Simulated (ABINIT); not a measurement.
# Beyond one shot: CaF2 (Fluorite)

Aim: iterate the self-energy on CaF2 (Fluorite) and follow the gap from cycle to cycle.

Main program and level: ABINIT 10.8.3; PBE and many-body steps on it, plane waves.

## (1) Starting point

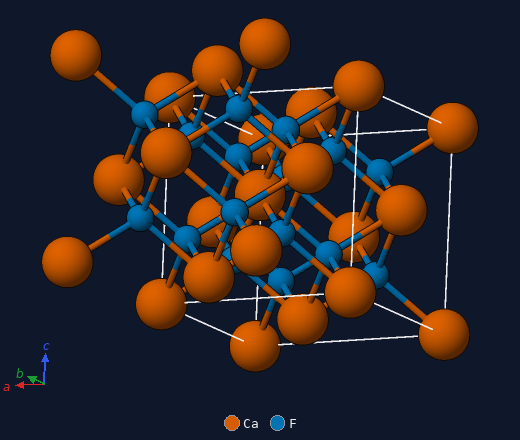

Start, viewed from a free direction; calcium orange, fluorine blue. 1×2×1 cells are drawn. This picture shows the conventional cell, with its axes. Some periodic images of atoms are drawn too.

The cell and positions come from the Crystallography Open Database and are kept as given unless a step says otherwise.

## (2) Empty states on the mesh, 4×4×4 mesh, 126 bands

This step: ABINIT 10.8.3; DFT, PBE, plane waves, norm-conserving pseudopotentials.

The sums over transitions need many empty states on a uniform mesh; this step solves for them.

The input, run.abi:

```
acell 3*1.0 Angstrom
rprim 
  0.000000000000 2.731000000000 2.731000000000
  2.731000000000 0.000000000000 2.731000000000
  2.731000000000 2.731000000000 -0.000000000000
ntypat 2
znucl 20 9
natom 3
typat 1 2 2
xred 
  0.000000000000 0.000000000000 0.000000000000
  0.250000000000 0.250000000000 0.250000000000
  0.750000000000 0.750000000000 0.750000000000
pp_dirpath "pseudos"
pseudos "Ca.upf, F.upf"
ecut 36
ngkpt 4 4 4
nshiftk 1
shiftk 0 0 0
kptopt 1
chksymbreak 0
irdden 1
istwfk *1
nband 126
prtvol 0
optdriver 6
gwr_task "HDIAGO"
paral_kgb 0
occopt 1
indata_prefix "in"
outdata_prefix "out"
tmpdata_prefix "tmp"
```

Started as:

```console
OMP_NUM_THREADS=1 mpirun -n 4 abinit run.abi > log
```

The log of the run:

```text
.Version 10.8.3 of ABINIT. v10.8.2 released Aug 2026.

 Symmetries : space group Fm -3 m (#225); Bravais cF (face-center cubic)
[... echo of the input left out ...]
== DATASET  1 ==================================================================
-   mpi_nproc: 4, omp_nthreads: 1 (-1 if OMP is not activated)

--- !DatasetInfo
iteration_state: {dtset: 1, }
dimensions: {natom: 3, nkpt: 8, mband: 126, nsppol: 1, nspinor: 1, nspden: 1, mpw: 2874, }
cutoff_energies: {ecut:  36.0, pawecutdg:  -1.0, }
[...]
Indirect band gap semiconductor
 Fundamental gap:     7.332 (eV)
   VBM:     1.210 (eV) at k: [ 5.0000E-01,  5.0000E-01,  0.0000E+00]
   CBM:     8.542 (eV) at k: [ 0.0000E+00,  0.0000E+00,  0.0000E+00]
 Direct gap:         7.585 (eV) at k: [ 0.0000E+00,  0.0000E+00,  0.0000E+00]

== END DATASET(S) ==============================================================
================================================================================

 -outvars: echo values of variables after computation  --------
           etotal      0.0000000000E+00
            nband         126
             nkpt           8
          spgroup         225
 [... the other variables as echoed above ...]

 Calculation completed.
```

It took 40 s on 4 MPI ranks of Arm Neoverse V1, shared host; peak memory 2 GiB.

Numbers from this step:

```yaml
gap: 7.332 eV
k_of_the_valence_top: 0.5, 0.5, 0
k_of_the_conduction_bottom: 0, 0, 0
least_direct_gap: 7.585 eV
k_points_computed: 8
lowest_point_of_the_top_converged_band_above_the_valence_top: 99.7448 eV
```

On this mesh the gap is 7.332 eV.

The density comes from a self-consistent run that is not shown.

## (3) Screening, 4×4×4 mesh, 118 bands, screening to 163.3 eV

The RPA dielectric matrix is built and inverted for each q.

This step: RPA screening on PBE, plane waves, norm-conserving pseudopotentials.

Edit run.abi of step 2 so:

```diff
@@ -21,10 +21,11 @@
 chksymbreak 0
-irdden 1
 istwfk *1
-nband 126
-prtvol 0
-optdriver 6
-gwr_task "HDIAGO"
-paral_kgb 0
 occopt 1
+irdwfk 1
+optdriver 3
+nband 118
+ecuteps 6
+inclvkb 2
+awtr 1
+symchi 1
 indata_prefix "in"
```

The log of the run:

```text
.Version 10.8.3 of ABINIT. v10.8.2 released Aug 2026.

 Symmetries : space group Fm -3 m (#225); Bravais cF (face-center cubic)
[... echo of the input left out ...]
== DATASET  1 ==================================================================
-   mpi_nproc: 4, omp_nthreads: 1 (-1 if OMP is not activated)

--- !DatasetInfo
iteration_state: {dtset: 1, }
dimensions: {natom: 3, nkpt: 8, mband: 118, nsppol: 1, nspinor: 1, nspden: 1, mpw: 2874, }
cutoff_energies: {ecut:  36.0, pawecutdg:  -1.0, }
electrons: {nelect:   2.40000000E+01, charge:   0.00000000E+00, occopt:   1.00000000E+00, tsmear:   1.00000000E-02, }

 SCREENING: Calculation of the susceptibility and dielectric matrices

 Based on a program developped by R.W. Godby, V. Olevano, G. Onida, and L. Reining.
 Incorporated in ABINIT by V. Olevano, G.-M. Rignanese, and M. Torrent.
.Using double precision arithmetic ; gwpc =  8

[... cell and pseudopotentials left out ...]
--------------------------------------------------------------------------------

 ==== K-mesh for the wavefunctions ====
 Number of points in the irreducible wedge :     8
[... list of points left out ...]
 Together with 48 symmetry operations and time-reversal symmetry
 yields    64 points in the full Brillouin Zone.

 ==== Q-mesh for the screening function ====
 Number of points in the irreducible wedge :     8
[... list of points left out ...]
 Together with 48 symmetry operations and time-reversal symmetry
 yields    64 points in the full Brillouin Zone.

 setmesh: FFT mesh size selected  =    27x   27x   27
          total number of points  =        19683

 vcoul_init : cutoff-mode = AUXILIARY_FUNCTION
 q-points for optical limit:   1
     1)      0.000010    0.000020    0.000030

- screening: taking advantage of time-reversal symmetry
- Maximum band index for partially occupied states nbvw = 12
- Remaining bands to be divided among processors   nbcw = 106
- Number of bands treated by each node ~26

 Number of electrons calculated from density =   24.0000; Expected =   24.0000
 average of density, n =  0.087301
 r_s =    1.3984
 omega_plasma =   28.5013 [eV]

 calculating chi0 at frequencies [eV] :
  1    0.000000E+00    0.000000E+00
  2    0.000000E+00    2.850135E+01

--------------------------------------------------------------------------------
  q-point number  1        q = ( 0.000000, 0.000000, 0.000000) [r.l.u.]
--------------------------------------------------------------------------------
[... chi0 elements left out ...]
 For q-point:  0.000010 0.000020 0.000030
  dielectric constant =   2.1804
  dielectric constant without local fields =   2.3621

  Average fulfillment of the sum rule on Im[epsilon] for q-point    1 :     66.19  [%]
[... wings left out ...]
  q-point number  2        q = ( 0.250000, 0.000000, 0.000000) [r.l.u.]
--------------------------------------------------------------------------------
[... chi0 elements left out ...]
  Average fulfillment of the sum rule on Im[epsilon] for q-point    2 :     75.32  [%]

 [... 6 further q-points ...]
```

The job ended after 28 s (4 MPI ranks; peak memory 0.77 GiB; 1.9 min of CPU time).

Numbers from this step:

- ε∞ with local fields, on this mesh, along the program's q direction: 2.180
- the same without local fields: 2.362
- plasma frequency: 28.50 eV
- plane waves in the screening matrix: 181

Local fields lower ε∞ by 8 %. On a Γ-centred mesh this coarse the value itself is usually too large, while a short band sum pulls it down.

## (4) G0W0

The self-energy is evaluated for the states that the input lists, and the levels follow from it, in one-shot runs by the linearised quasiparticle equation.

This step: G0W0 on PBE, plane waves, norm-conserving pseudopotentials.

Edit run.abi of step 3 so:

```diff
@@ -24,8 +24,17 @@
 irdwfk 1
-optdriver 3
+optdriver 4
 nband 118
+gwcalctyp 0
+ecutsigx 36
+symsigma 1
+nkptgw 2
+kptgw 
+  0.5000000000 0.5000000000 0.0000000000
+  0.0000000000 0.0000000000 0.0000000000
+bdgw 
+  10 14
+  10 15
 ecuteps 6
-inclvkb 2
-awtr 1
-symchi 1
+irdscr 1
+ppmodel 1
 indata_prefix "in"
```

The log of the run:

```text
.Version 10.8.3 of ABINIT. v10.8.2 released Aug 2026.

 Symmetries : space group Fm -3 m (#225); Bravais cF (face-center cubic)
[... echo of the input left out ...]
== DATASET  1 ==================================================================
-   mpi_nproc: 4, omp_nthreads: 1 (-1 if OMP is not activated)

--- !DatasetInfo
iteration_state: {dtset: 1, }
dimensions: {natom: 3, nkpt: 8, mband: 118, nsppol: 1, nspinor: 1, nspden: 1, mpw: 2874, }
cutoff_energies: {ecut:  36.0, pawecutdg:  -1.0, }
electrons: {nelect:   2.40000000E+01, charge:   0.00000000E+00, occopt:   1.00000000E+00, tsmear:   1.00000000E-02, }

 SIGMA: Calculation of the GW corrections

 Based on a program developped by R.W. Godby, V. Olevano, G. Onida, and L. Reining.
 Incorporated in ABINIT by V. Olevano, G.-M. Rignanese, and M. Torrent.
.Using double precision arithmetic ; gwpc =  8

[... cell and pseudopotentials left out ...]
--------------------------------------------------------------------------------

 ==== K-mesh for the wavefunctions ====
 Number of points in the irreducible wedge :     8
[... list of points left out ...]
 Together with 48 symmetry operations and time-reversal symmetry
 yields    64 points in the full Brillouin Zone.

 ==== Q-mesh for screening function ====
 Number of points in the irreducible wedge :     8
[... list of points left out ...]
 Together with 48 symmetry operations and time-reversal symmetry
 yields    64 points in the full Brillouin Zone.

 vcoul_init : cutoff-mode = AUXILIARY_FUNCTION
 q-points for optical limit:   1
     1)      0.000010    0.000020    0.000030
 setmesh: FFT mesh size selected  =    40x   40x   40
          total number of points  =        64000

 Number of electrons calculated from density =   24.0000; Expected =   24.0000
 average of density, n =  0.087301
 r_s =    1.3984
 omega_plasma =   28.5013 [eV]

 === KS Band Gaps ===
  >>>> For spin  1
   Minimum direct gap =   7.5850 [eV], located at k-point      :   0.0000  0.0000  0.0000
   Fundamental gap    =   7.3322 [eV], Top of valence bands at :   0.5000  0.5000  0.0000
                                       Bottom of conduction at :   0.0000  0.0000  0.0000
 SIGMA fundamental parameters:
 PLASMON POLE MODEL  1
 number of plane-waves for SigmaX                 2741
 number of plane-waves for SigmaC and W            181
 number of plane-waves for wavefunctions          2741
 number of bands                                   118
 number of independent spin polarizations            1
 number of spinorial components                      1
 number of k-points in IBZ                           8
 number of q-points in IBZ                           8
 number of symmetry operations                      48
 number of k-points in BZ                           64
 number of q-points in BZ                           64
 number of frequencies for dSigma/dE                 9
 frequency step for dSigma/dE [eV]                0.25
 number of omega for Sigma on real axis              0
 max omega for Sigma on real axis  [eV]           0.00
 zcut for avoiding poles [eV]                     0.10

 EPSILON^-1 parameters (SCR file):
 dimension of the eps^-1 matrix on file            181
 dimension of the eps^-1 matrix used               181
 number of plane-waves for wavefunctions          2741
 number of bands                                   118
 number of q-points in IBZ                           8
 number of frequencies                               2
 number of real frequencies                          1
 number of imag frequencies                          1

 matrix elements of self-energy operator (all in [eV])

 Perturbative Calculation

--- !SelfEnergy_ee
iteration_state: {dtset: 1, }
kpoint     : [   0.500,    0.500,    0.000, ]
spin       : 1
KS_gap     :    8.145
QP_gap     :   12.496
Delta_QP_KS:    4.351
data: !SigmaeeData |
     Band     E0 <VxcDFT>   SigX SigC(E0)      Z dSigC/dE  Sig(E)    E-E0       E
       10   0.851 -22.573 -30.056   4.964   0.816  -0.225 -24.629  -2.056  -1.205
       11   0.851 -22.573 -30.056   4.964   0.816  -0.225 -24.629  -2.056  -1.205
       12   1.210 -23.182 -30.691   5.053   0.816  -0.226 -25.186  -2.004  -0.794
       13   9.354 -13.312  -7.380  -3.257   0.878  -0.139 -10.964   2.347  11.702
       14  10.751 -15.901  -8.397  -3.850   0.873  -0.145 -12.710   3.192  13.942

--- !SelfEnergy_ee
iteration_state: {dtset: 1, }
kpoint     : [   0.000,    0.000,    0.000, ]
spin       : 1
KS_gap     :    7.585
QP_gap     :   10.590
Delta_QP_KS:    3.005
data: !SigmaeeData |
     Band     E0 <VxcDFT>   SigX SigC(E0)      Z dSigC/dE  Sig(E)    E-E0       E
       10   0.957 -22.744 -30.279   4.996   0.816  -0.225 -24.817  -2.073  -1.116
       11   0.957 -22.744 -30.279   4.996   0.816  -0.225 -24.817  -2.073  -1.116
       12   0.957 -22.744 -30.279   4.996   0.816  -0.225 -24.817  -2.073  -1.116
       13   8.542  -9.286  -5.096  -3.143   0.891  -0.122  -8.353   0.932   9.474
       14  10.399 -14.763  -7.258  -3.904   0.875  -0.142 -11.611   3.152  13.552
       15  10.399 -14.763  -7.258  -3.904   0.875  -0.142 -11.611   3.152  13.552

== END DATASET(S) ==============================================================
================================================================================

 -outvars: echo values of variables after computation  --------
           etotal      0.0000000000E+00
            nband         118
             nkpt           8
          spgroup         225
 [... the other variables as echoed above ...]

 Calculation completed.
```

Wall time 8.8 s (4 MPI ranks); peak memory 0.71 GiB.

This step gave:

- G0W0 gap on the points computed: 10.27 eV
- starting gap on the mesh: 7.332 eV
- k of the valence top: 0.5, 0.5, 0
- k of the conduction bottom: 0, 0, 0
- Z at the valence top: 0.816
- Z at the conduction bottom: 0.891
- least direct G0W0 gap on the computed points: 10.59 eV

The gap on the mesh goes from 7.33 eV to 10.27 eV, a correction of +2.94 eV.

## (5) evGW0, cycle 1

This step: evGW0 on PBE, plane waves, norm-conserving pseudopotentials.

Edit run.abi of step 4 so:

```diff
@@ -26,12 +26,24 @@
 nband 118
-gwcalctyp 0
+gwcalctyp 10
 ecutsigx 36
 symsigma 1
-nkptgw 2
+nkptgw 8
 kptgw 
+  0.0000000000 0.0000000000 0.0000000000
+  0.2500000000 0.0000000000 0.0000000000
+  0.5000000000 0.0000000000 0.0000000000
+  0.2500000000 0.2500000000 0.0000000000
+  0.5000000000 0.2500000000 0.0000000000
+  -0.2500000000 0.2500000000 0.0000000000
   0.5000000000 0.5000000000 0.0000000000
-  0.0000000000 0.0000000000 0.0000000000
+  -0.2500000000 0.5000000000 0.2500000000
 bdgw 
-  10 14
-  10 15
+  7 18
+  7 18
+  7 18
+  7 18
+  7 18
+  7 18
+  7 18
+  7 18
 ecuteps 6
```

The log of the run:

```text
.Version 10.8.3 of ABINIT. v10.8.2 released Aug 2026.

 Symmetries : space group Fm -3 m (#225); Bravais cF (face-center cubic)
[... echo of the input left out ...]
== DATASET  1 ==================================================================
-   mpi_nproc: 4, omp_nthreads: 1 (-1 if OMP is not activated)

--- !DatasetInfo
iteration_state: {dtset: 1, }
dimensions: {natom: 3, nkpt: 8, mband: 118, nsppol: 1, nspinor: 1, nspden: 1, mpw: 2874, }
cutoff_energies: {ecut:  36.0, pawecutdg:  -1.0, }
electrons: {nelect:   2.40000000E+01, charge:   0.00000000E+00, occopt:   1.00000000E+00, tsmear:   1.00000000E-02, }

 SIGMA: Calculation of the GW corrections

 Based on a program developped by R.W. Godby, V. Olevano, G. Onida, and L. Reining.
 Incorporated in ABINIT by V. Olevano, G.-M. Rignanese, and M. Torrent.
.Using double precision arithmetic ; gwpc =  8

[... cell and pseudopotentials left out ...]
--------------------------------------------------------------------------------

 ==== K-mesh for the wavefunctions ====
 Number of points in the irreducible wedge :     8
[... list of points left out ...]
 Together with 48 symmetry operations and time-reversal symmetry
 yields    64 points in the full Brillouin Zone.

 ==== Q-mesh for screening function ====
 Number of points in the irreducible wedge :     8
[... list of points left out ...]
 Together with 48 symmetry operations and time-reversal symmetry
 yields    64 points in the full Brillouin Zone.

 vcoul_init : cutoff-mode = AUXILIARY_FUNCTION
 q-points for optical limit:   1
     1)      0.000010    0.000020    0.000030
 setmesh: FFT mesh size selected  =    40x   40x   40
          total number of points  =        64000

 Number of electrons calculated from density =   24.0000; Expected =   24.0000
[...]
spin       : 1
KS_gap     :    8.145
QP_gap     :   12.496
Delta_QP_KS:    4.351
data: !SigmaeeData |
     Band     E_DFT   <VxcDFT>   E(N-1)  <Hhartree>   SigX  SigC[E(N-1)]    Z     dSigC/dE  Sig[E(N)]  DeltaE  E(N)_pert E(N)_diago
[...]
--- !SelfEnergy_ee
iteration_state: {dtset: 1, }
kpoint     : [  -0.250,    0.500,    0.250, ]
spin       : 1
KS_gap     :    8.555
QP_gap     :   13.023
Delta_QP_KS:    4.468
data: !SigmaeeData |
     Band     E_DFT   <VxcDFT>   E(N-1)  <Hhartree>   SigX  SigC[E(N-1)]    Z     dSigC/dE  Sig[E(N)]  DeltaE  E(N)_pert E(N)_diago
[...]
17    12.107   -17.755    12.107    29.863    -9.399    -4.007     0.864    -0.157   -13.996     3.759    15.866    16.457
       18    15.664   -12.297    15.664    27.961    -5.649    -3.851     0.874    -0.145    -9.853     2.443    18.107    18.461

 New Fermi energy :        1.532663E-01 Ha ,    4.170587E+00 eV

 === QP Band Gaps ===
  >>>> For spin  1
   Minimum direct gap =  11.1709 [eV], located at k-point      :   0.0000  0.0000  0.0000
   Fundamental gap    =  10.8349 [eV], Top of valence bands at :   0.5000  0.5000  0.0000
                                       Bottom of conduction at :   0.0000  0.0000  0.0000

 writing QP data on file : out_QPS

 Convergence of QP corrections
 >>>>> For spin  1 <<<<<
.  kptgw no:  1; Maximum DeltaE = (  -2.073  -0.000) for band index: 12
.  kptgw no:  2; Maximum DeltaE = (  -2.127   0.000) for band index: 12
.  kptgw no:  3; Maximum DeltaE = (  -2.205   0.000) for band index: 12
[...]
.  kptgw no:  7; Maximum DeltaE = (  -2.056   0.000) for band index: 11
.  kptgw no:  8; Maximum DeltaE = (  -2.036  -0.000) for band index: 11

== END DATASET(S) ==============================================================
================================================================================

 -outvars: echo values of variables after computation  --------
           etotal      0.0000000000E+00
            nband         118
             nkpt           8
          spgroup         225
 [... the other variables as echoed above ...]

 Calculation completed.
```

It took 1.8 min on 4 MPI ranks; peak memory 1 GiB.

This step gave:

```
quasiparticle gap on the mesh                         : 10.83 eV
gap of the density functional on the mesh             : 7.332 eV
k of the valence top                                  : 0.5, 0.5, 0
k of the conduction bottom                            : 0, 0, 0
Z at the valence top                                  : 0.816
Z at the conduction bottom                            : 0.891
least direct quasiparticle gap on the computed points : 11.17 eV
```

Against G0W0 in ABINIT (4×4×4 mesh, 118 bands, screening to 163.3 eV, Godby-Needs plasmon pole), the gap moves by +0.567 eV. This first cycle still uses the starting levels; it takes the full correction, at all points of the mesh, and its linearised value is 10.268 eV.

## (6) evGW0, cycle 2

The corrected levels of the last cycle go back in.

Edit run.abi of step 5 so:

```diff
@@ -51,2 +51,3 @@
 ppmodel 1
+irdqps 1
 indata_prefix "in"
```

The log of the run:

```text
.Version 10.8.3 of ABINIT. v10.8.2 released Aug 2026.

 Symmetries : space group Fm -3 m (#225); Bravais cF (face-center cubic)
[... echo of the input left out ...]
== DATASET  1 ==================================================================
-   mpi_nproc: 4, omp_nthreads: 1 (-1 if OMP is not activated)

--- !DatasetInfo
iteration_state: {dtset: 1, }
dimensions: {natom: 3, nkpt: 8, mband: 118, nsppol: 1, nspinor: 1, nspden: 1, mpw: 2874, }
cutoff_energies: {ecut:  36.0, pawecutdg:  -1.0, }
[...]
.  kptgw no:  3; Maximum DeltaE = (   0.077  -0.000) for band index: 11
[...]
.  kptgw no:  7; Maximum DeltaE = (   0.055   0.000) for band index: 11
.  kptgw no:  8; Maximum DeltaE = (   0.052  -0.000) for band index: 11

== END DATASET(S) ==============================================================
================================================================================

 -outvars: echo values of variables after computation  --------
           etotal      0.0000000000E+00
            nband         118
             nkpt           8
          spgroup         225
 [... the other variables as echoed above ...]

 Calculation completed.
```

Elapsed: 1.8 min, on 4 MPI ranks; peak memory 1 GiB; 7.1 min of CPU time.

Numbers from this step:

- quasiparticle gap on the mesh: 10.79 eV
- gap of the density functional on the mesh: 7.332 eV
- k of the valence top: 0.5, 0.5, 0
- k of the conduction bottom: 0, 0, 0
- least direct quasiparticle gap on the computed points: 11.11 eV

Against the cycle before, the gap moves by −0.048 eV.

(Part 1 of 3 ends here.)

[Paths, hosts, dates, memory and timing lines, banners, echoed tables and standing remarks are left out of the program output.]

[Logs are printed without paths, hosts, clocks, repeated set-up lines and the standing remarks that a program may print on its own settings, such as how far it seeks lower states.]

[Runs of the session that timed out or met a known fault of the program may be left out.]

[Hosts, paths, dates, database ids (printed as entryN), source tags and the programs' standing remarks are cut or masked in the printed files.]

[G0W0 gaps are taken among the corrected bands and points alone; a level outside them can change the order at an edge.]

[Where the unnamed code stands beside ABINIT at settings called matched, ABINIT's density can come from a denser mesh and the files from another edition; pairs whose starting gaps differed by over 0.03 eV were left out, so agreement reads better than it is.]
